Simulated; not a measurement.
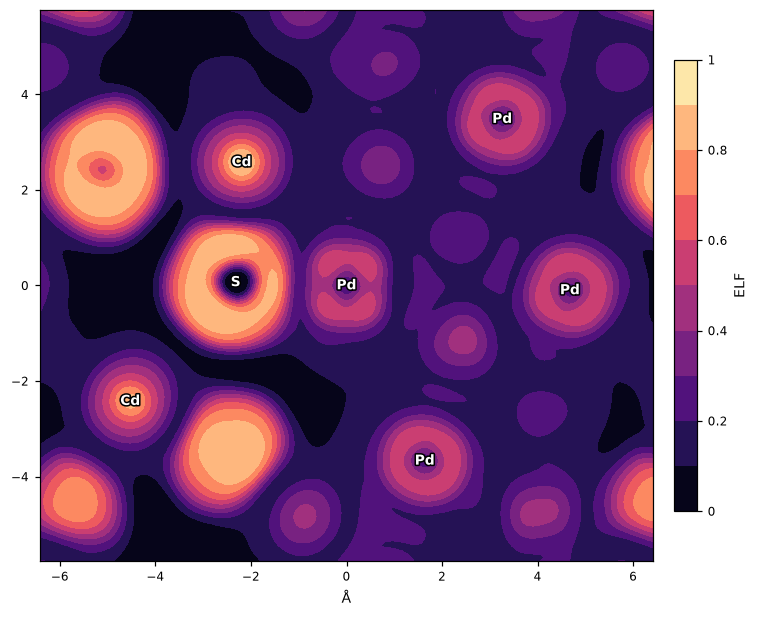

Figure. Cd8Pd21S8 (interface cell). ELF on the (11̄0) plane of the calculation cell.

All numbers below come from an electronic-structure code, DFT PBE, scalar-relativistic, plane waves, PAW.

In a PAW calculation such maps are meaningful between the atoms, not at the nuclei.

```cif
data_structure
_symmetry_space_group_name_H-M 'P 1'
_symmetry_Int_Tables_number 1
_cell_length_a 6.8307
_cell_length_b 8.3946
_cell_length_c 12.1448
_cell_angle_alpha 90.000
_cell_angle_beta 90.000
_cell_angle_gamma 90.000
_cell_volume 696.40
loop_
_atom_site_label
_atom_site_type_symbol
_atom_site_fract_x
_atom_site_fract_y
_atom_site_fract_z
_atom_site_occupancy
Cd1 Cd 0.15167 0.49999 0.03083 1
Cd2 Cd 0.16061 0.99999 0.01480 1
S1 S 0.52770 0.49999 0.03601 1
S2 S 0.53673 0.99999 0.05663 1
Cd3 Cd 0.63479 0.74078 0.16608 1
Cd4 Cd 0.63480 0.25920 0.16608 1
S3 S 0.00374 0.75449 0.11722 1
S4 S 0.00374 0.24549 0.11722 1
Cd5 Cd 0.06446 0.74246 0.35787 1
Cd6 Cd 0.06446 0.25751 0.35787 1
S5 S 0.42510 0.75492 0.33594 1
S6 S 0.42510 0.24505 0.33594 1
Cd7 Cd 0.47024 0.99999 0.46775 1
Cd8 Cd 0.44813 0.49999 0.45636 1
S7 S 0.85513 0.99999 0.38687 1
S8 S 0.84666 0.49999 0.34791 1
Pd1 Pd 0.83261 0.49999 0.53885 1
Pd2 Pd 0.82452 0.16962 0.54294 1
Pd3 Pd 0.82452 0.83035 0.54294 1
Pd4 Pd 0.16575 0.66759 0.59717 1
Pd5 Pd 0.16575 0.33238 0.59717 1
Pd6 Pd 0.15490 0.99999 0.60977 1
Pd7 Pd 0.48073 0.83069 0.67368 1
Pd8 Pd 0.48747 0.49999 0.67707 1
Pd9 Pd 0.48073 0.16928 0.67368 1
Pd10 Pd 0.81381 0.99999 0.74290 1
Pd11 Pd 0.81520 0.67019 0.73408 1
Pd12 Pd 0.81520 0.32978 0.73408 1
Pd13 Pd 0.14193 0.16993 0.80716 1
Pd14 Pd 0.14193 0.83005 0.80716 1
Pd15 Pd 0.14100 0.49999 0.79997 1
Pd16 Pd 0.46694 0.32969 0.87611 1
Pd17 Pd 0.48404 0.99999 0.87016 1
Pd18 Pd 0.46694 0.67029 0.87611 1
Pd19 Pd 0.80882 0.49999 0.92387 1
Pd20 Pd 0.82311 0.17062 0.94706 1
Pd21 Pd 0.82311 0.82935 0.94706 1
```

What does the map show?

Answer.
- The plane passes through Cd, S and Pd nuclei.
- Atoms just off the plane (Cd, 0.7 Å away, S, 0.4 Å away and Pd, 0.8 Å away) can leave unmarked features too.
- Pd–S (2.32 Å): the ELF peaks at about 0.85 in the valence shell of S, 0.8 Å from its nucleus, and is about 0.40 at the midpoint.
- Cd–S (2.52 Å): the ELF peaks at about 0.85 in the valence shell of S, 0.8 Å from its nucleus, and is about 0.35 at the midpoint.
- The features right at Cd and Pd lie inside the PAW spheres, where the map follows smoothed inner orbitals and isn't to be read closely.

Does the calculation give a band gap?

Answer. It is metallic or semimetallic at this level of theory: no gap opens.

Time and hardware: the PBE cell relaxation behind this (37 atoms in its input) needed 58 min on 8 threads of Arm Neoverse V1, with a peak memory of 11 GiB. The command was `dft run input.yaml --threads 8 --pin off --max-ram 20480MiB --backend cpu --events-out ev --progress --plain --runs-dir out`. The host was shared, and the program was a development build.
